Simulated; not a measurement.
Ca$_{2}$As: single-point calculation

The run: single-point calculation of Ca$_{2}$As (I4/mmm, 6 atoms in the cell). Method and program: DFT PBE, scalar-relativistic, plane waves, PAW, no spin polarisation.

The structure derives from an entry of the Crystallography Open Database. Figures and captions count atoms from 1; the log counts them from 0 in places.

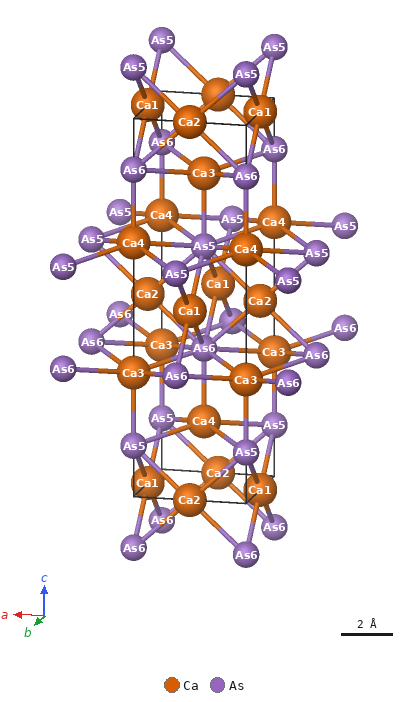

**Figure 1.** The input geometry (ball-and-stick view of the cell 2 times as large as that of the calculation, set on its symmetry axes, seen at an oblique angle; bonded neighbours outside the cell are drawn too; atoms are numbered from 1 in the order of the input).

### The input
```yaml
crystal:
  lattice:
    - [0.0, -4.63, 0.0]
    - [4.63, 0.0, 0.0]
    - [-2.315, 2.315, 7.78]
  atoms:
    - { symbol: Ca, position: [0.5, 0.0, 0.0] }
    - { symbol: Ca, position: [0.0, 0.5, 0.0] }
    - { symbol: Ca, position: [0.328, 0.328, 0.656] }
    - { symbol: Ca, position: [0.672, 0.672, 0.344] }
    - { symbol: As, position: [0.135, 0.135, 0.27] }
    - { symbol: As, position: [0.865, 0.865, 0.73] }
basis:
  ecutwfc: 420
  fft_grid_basis: typed
kpoints:
  mp_grid: { grid: [8, 8, 8] }
hamiltonian:
  xc: pbe
  pseudopotentials: { kind: paw }
scf:
  occupations: { method: gaussian, width: 0.05 }
  n_extra_bands: 6
output:
  forces: true
  stress: false
  eigenvalues: true
  bader: false
  write_density: false
  volumetric_format: npy
  band_densities:
    - { e_range: [-0.25, 0.25] }
    - { e_range: [-1.2, 0.0] }
    - { e_range: [0.0, 1.2] }
    - { e_range: [-3.84, -2.55] }
    - { e_range: [-2.55, -1.27] }
    - { e_range: [-10.53, -9.9] }
    - { e_range: [-22.79, -21.97] }
  dos:
    e_range: [-30, 8]
    de: 0.02
    method: { smearing: { sigma: 0.03, scheme: gaussian } }
    projected: { site_lists: { As: [As], Ca: [Ca] } }
checkpoint:
  read: start.run
  write: ck
  compress: false
  write_wavefunctions: false
  write_every: 100000
```

Run on 2 threads of Arm Neoverse N1, 98 GiB of memory available, shared host.

Launched with:
```bash
dft run input.yaml --threads 2 --pin off --max-ram 4096MiB --backend cpu --events-out ev --progress --plain --runs-dir out
```

### Output
```
scf.n_extra_bands = 6 over 35 filled bands (N_el = 70.0): the run solves 41 bands
Engine: dft, aarch64-unknown-linux-gnu
Pseudopotentials: kind: paw
Pseudopotential: Ca, paw, valence charge 10, recommended cutoff 420 eV (normal), Ca.paw
Pseudopotential: As, paw, valence charge 15, recommended cutoff 420 eV (normal), As.paw
Functional definition: PBE
  parameter kappa = 0.804
  parameter beta = 0.06672455060314922
  exchange = pbe_x(kappa = kappa, mu = beta*pi^2/3)
  correlation = pbe_c(beta = beta)
Crystal: 6 atoms, lattice volume = 166.779 Å³
Basis set: ecut = 420 eV, 3235 PW (Γ), exchange–correlation on 64×64×120 points (8 copies of the dense FFT grid, shifted against one another)
Bands: 41, of which v1, the nominal top of the filled ones, is band 35 counted from 1 (34 counted from 0)
Symmetry: 16 space group operations
Space group: I4/mmm (ITA 139), of the structure as read, at distance tolerance 5.5e-5 Å
k-points: 59 of 512
Non-local potential: Ca, projectors of the file, l = 0: 3, l = 1: 2, l = 2: 2
Non-local potential: As, projectors of the file, l = 0: 2, l = 1: 2, l = 2: 3, l = 3: 1
PAW form: soft (Blöchl's): semilocal exchange-correlation on the pseudo side does not see the compensation charge
PAW one-centre angular grid: Ca, 110 points (default); XC on 64 Gauss nodes
PAW one-centre angular grid: As, 590 points (default); XC on 64 Gauss nodes
Initial density: read from a saved state, or passed on in memory by an earlier SCF of this step, an earlier step, the calling program or the single point that the run made first
Stability of the state it starts from, as read at its close in the unpolarized treatment: not read negative (Ritz values of 1 − χ₀K, real part plus size of imaginary part, from 0.99 to 1.1, by its mixing steps under the symmetry group of the SCF that read it)
Initial wavefunctions: pseudopotential atomic-orbital guess
Functional: x = pbe(κ = 0.804, μ = 0.2195149727645171), c = pbe(β = 0.06672455060314922)
iter 1 solved again at ethr=7.17e-7 eV; its pass at ethr=3.10e-3 eV (dr2=5.02e-4 eV) is discarded
SCF iter   1: F=—  HF=-16985.315151 eV  |F-HF|=—  |Δ(HF+E_count)|=         —  Δρ=1.74e-6  dr2=1.89e-8  ethr=7.17e-7  ⟨swp⟩=3.0  Hψ=16751  notcnv=0
eigensolver tolerance schedule: the retry pair's looser diagonalisation over-reported the residual by 26512.48 of it (diagonalisation noise at an unbounded share of the residual, at the tolerance the schedule requests for it); recorded, not acted on — ethr = c·dr2/N_el stays at c = 1.0e-1
preconditioner: auto → Resta (q_TF=auto, 2.361 Å⁻¹)  ε∞=6.0  [insulator: Δε(μ)=0.140 eV  Ē_g=5.445 eV  σ=0.050 eV  W_gap=0.60  n_scr=32 (ndim 8)  ℏωp=12.2 eV  f_vac=0.000  D(μ)=1.23/eV (n_scr^D=2)  ε∞_Penn≈6.0]
SCF iter   2: F=—  HF=-16985.315151 eV  |F-HF|=—  |Δ(HF+E_count)|=   1.86e-7  Δρ=1.49e-6  dr2=1.00e-8  ethr=2.70e-11  ⟨swp⟩=8.3  Hψ=11046  notcnv=0
SCF iter   3: F=-16985.315151 eV  HF=-16985.315151 eV  |F-HF|=1.75e-10  |Δ(HF+E_count)|=  4.62e-10  Δρ=6.79e-7  dr2=1.49e-9  ethr=1.43e-11  ⟨swp⟩=1.5  Hψ=6391  notcnv=0
SCF 1 converged in 3 iterations: F = -16985.315151 eV  dr2 = 1.49e-9
  greatest PAW one-centre occupation: 0.999 electrons in one spin orbital (limit 2), on the As atom at site 5 (counted from 0), in its partial waves of l = 2
NSCF: frozen V_eff on 33 k-points
SCF converged after 3 iterations
Free energy (F): -16985.315151 eV
Harris-Foulkes:  -16985.315151 eV  (|F-HF|=1.75e-10)
Internal energy: -16985.313612 eV  (E = F + TS)
E sigma→0 (E₀):  -16985.314381 eV
Entropy (-TS):   -0.001539 eV (-0.257 meV/atom)
Fermi energy:    8.035884 eV
--- Per-component energies (eV) ---
  E_band       = -1075.532248
  E_kinetic    = 1319.340895
  E_local      = -6899.468334  (includes V_loc(G=0)·N_el)
  E_nonlocal   = -1086.110898
  E_hartree    = 3115.786996
  E_xc         = -708.540480
  E_vxc        = -844.916164  (∫ρ·V_xc dr)
  E_paw        = -7104.832312  (= ΣΔE_a)
  E_vpaw       = 204.046946  (= ΣTr[D̂ρ^β])
  E_aug_tail   = -0.000010  (compensation charges beyond the density's cutoff)
  E_ewald      = -5621.489469
  E_smearing   = -0.001539  (= −TS)
  E_closure    = -0.000000  (closes the sum)
  Σ components = -16985.315151   (vs F -16985.315151, Δ=0.00e0)
--- Forces (eV/Å), atoms counted from 1 ---
  atom   1  Ca     0.00000000     0.00000000     0.00000000
  atom   2  Ca     0.00000000     0.00000000     0.00000000
  atom   3  Ca     0.00000000    -0.00000000    -0.58745685
  atom   4  Ca     0.00000000    -0.00000000     0.58745685
  atom   5  As     0.00000000    -0.00000000    -0.01807351
  atom   6  As     0.00000000    -0.00000000     0.01807351
  max |Σ_I F_I| component: 1.11e-16 eV/Å
--- Band table (eV; the first three rows and the last of 59) ---
  k-point 0: bands = ["-33.6712", "-33.6654", "-33.1810", "-33.0958", "-26.8166", "-26.8166", "-26.8157", "-26.8156", "-26.8004", "-26.8004", "-26.8003", "-26.8003", "-26.7959", "-26.7953", "-14.6973", "-14.6973", "-14.6802", "-14.6802", "-14.6685", "-14.6669", "-14.3642", "-14.3642", "-14.2279", "-14.1455", "-14.0123", "-14.0123", "-2.4632", "-1.9442", "4.2701", "6.2495", "6.2495", "6.3432", "6.7000", "6.7531", "6.7531", "8.7429", "9.1117", "9.1687", "9.3911", "9.4677", "9.5823"]
  k-point 1: bands = ["-33.6711", "-33.6655", "-33.1810", "-33.0958", "-26.8166", "-26.8166", "-26.8157", "-26.8156", "-26.8004", "-26.8004", "-26.8003", "-26.8003", "-26.7958", "-26.7954", "-14.6988", "-14.6988", "-14.6786", "-14.6786", "-14.6768", "-14.6580", "-14.3642", "-14.3642", "-14.2287", "-14.1455", "-14.0123", "-14.0123", "-2.4459", "-1.9650", "4.3152", "6.1707", "6.2568", "6.2568", "6.7376", "6.7376", "6.8259", "8.6215", "9.1761", "9.1836", "9.2768", "9.4107", "9.6342"]
  k-point 2: bands = ["-33.6709", "-33.6657", "-33.1810", "-33.0958", "-26.8166", "-26.8166", "-26.8157", "-26.8156", "-26.8004", "-26.8004", "-26.8003", "-26.8003", "-26.7958", "-26.7954", "-14.7017", "-14.7017", "-14.6840", "-14.6755", "-14.6755", "-14.6492", "-14.3644", "-14.3644", "-14.2305", "-14.1455", "-14.0123", "-14.0123", "-2.3966", "-2.0226", "4.4336", "5.9330", "6.2761", "6.2761", "6.6988", "6.6988", "6.8854", "8.4589", "9.0509", "9.1947", "9.4547", "9.5546", "9.7750"]
  k-point 58: bands = ["-33.6672", "-33.6672", "-33.1378", "-33.1378", "-26.8166", "-26.8166", "-26.8154", "-26.8154", "-26.8004", "-26.8004", "-26.8002", "-26.8002", "-26.7957", "-26.7953", "-14.7201", "-14.7201", "-14.6936", "-14.6842", "-14.6842", "-14.6507", "-14.4652", "-14.3679", "-14.1840", "-14.1840", "-13.9923", "-13.9598", "-1.9134", "-1.9009", "4.8972", "4.8972", "5.6406", "5.6406", "5.7186", "6.1024", "7.9890", "8.0162", "8.6463", "8.6463", "9.9835", "9.9835", "10.8179"]
--- Band densities, each state counted as filled ---
  window                                       electrons  max residual (eV)  cut levels
  e_range: [-0.25, 0.25]                        0.687500             7.4e-5           0
  e_range: [-1.2, 0]                            2.007812             2.7e-6           0
  e_range: [0, 1.2]                             3.394531             1.3e-4           0
  e_range: [-3.84, -2.55]                       5.117188             1.6e-6           0
  e_range: [-2.55, -1.27]                       6.890625             2.4e-6           0
  e_range: [-10.53, -9.9]                       4.000000             1.2e-6           0
  e_range: [-22.79, -21.97]                    24.000000             1.4e-6           0
```

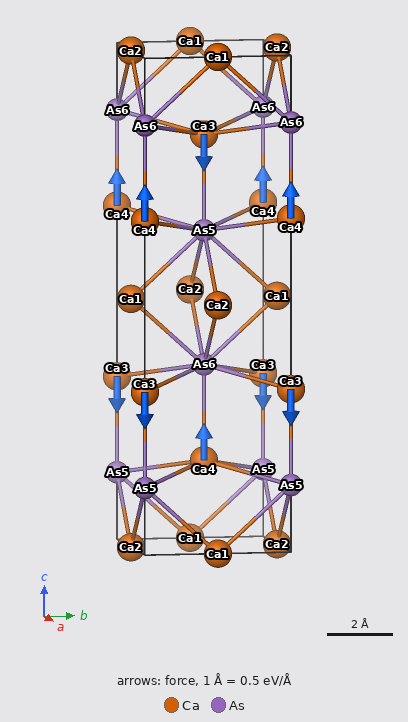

**Figure 2.** Forces on the atoms as blue arrows (ball-and-stick view of the cell 2 times as large as that of the calculation, set on its symmetry axes, seen slightly off an axis; atoms are numbered from 1 in the order of the input); the smallest are left out. The largest act on Ca3, Ca4 (0.59 eV/Å). The geometry is not a stationary point of this energy.

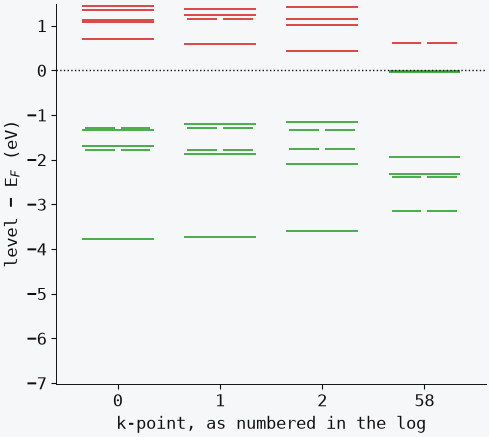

**Figure 3.** Kohn–Sham levels near the Fermi level (dotted) at the few k-points that the log prints; levels within 0.02 eV of each other stand side by side. The system is metallic on the full mesh.

### Summary

| quantity | value |
| --- | --- |
| outcome | converged |
| space group (tolerance 0.01 Å) | I4/mmm (139) |
| electrons treated | 70 |
| free energy | −16985.3152 eV |
| Fermi energy | 8.036 eV |
| gap on the k-point mesh | none (metallic) |
| largest force (length of the vector) | 0.587 eV/Å |
| wall time | 30 s (CPU time 59 s) |
| peak memory | 0.56 GiB |
